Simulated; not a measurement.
# Density of states of Se by PBE and LDA

Selenium (Se), trigonal, space group P3₁21 (No. 152), with a = 4.366 Å and c = 4.954 Å. The same cell was run with PBE and LDA. Each set counts from its own valence-band top. Curves are smoothed (Gaussian, σ = 0.1 eV).

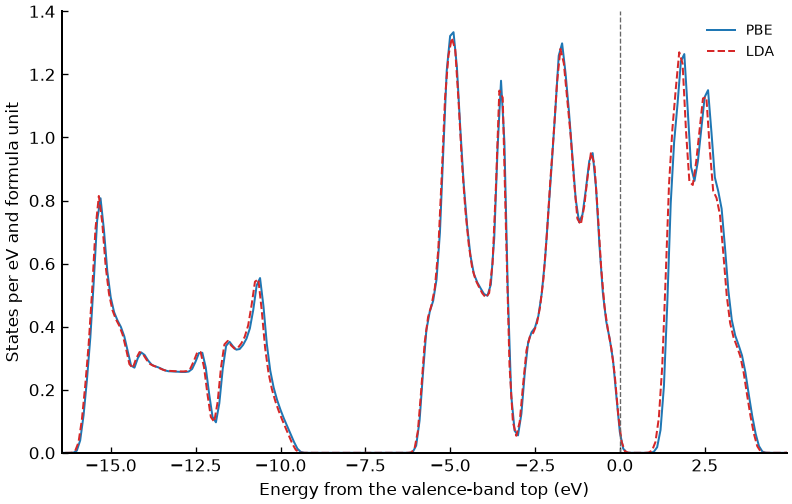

Means are taken over the group of filled bands that holds most of a shell.

| level | gap (eV) | mean energy of filled Se 4s (eV) | mean energy of filled Se 4p (eV) |
| --- | --- | --- | --- |
| PBE | 1.02 | −13.09 | −2.99 |
| LDA | 0.92 | −13.14 | −3.00 |

The gap is 0.10 eV wider with PBE. The mean energies in the table differ by less than 0.1 eV.

Unless a measurement is named, the values are calculated.

Run times and hardware (SCF, bands and DOS, Se, 3 atoms, k-mesh 6×6×6, cutoff 420 eV, dense mesh 12×12×10), all on 2 threads of Arm Neoverse V1, shared host:

| level | wall time |
| --- | --- |
| PBE | 30 s |
| LDA | 30 s |
